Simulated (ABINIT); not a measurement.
# Infrared lines of RbBr

RbBr (space group Pm3̄m, No. 221); a = 3.968 Å. Zone-centre modes computed with LDA in ABINIT, at the computed lattice constants. Each line is drawn with a width of 4 cm⁻¹, chosen for the plot; the lines are those of transverse modes, and the longitudinal ones of polar modes lie higher.

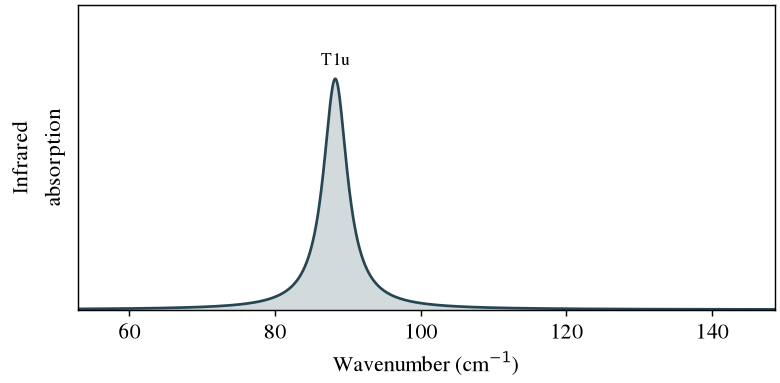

With two atoms in the primitive cell there are 3 optical modes. The two transverse ones lie at 88.3 cm⁻¹; the longitudinal one is lifted by its electric field. The vibrations raise the dielectric constant from 3.17 (electrons alone) to 6.88. By the Lyddane–Sachs–Teller relation the longitudinal partner of the single infrared mode then lies at 130 cm⁻¹.

RbBr normally takes another structure (Fm3̄m).

The run (ABINIT, zone-centre analysis, LDA, RbBr, 2 atoms, k-mesh 6×6×6, cutoff 18 Ha) took 0.54 s on 1 thread of Arm Neoverse N1, shared host. The earlier runs whose files it reads are not counted.
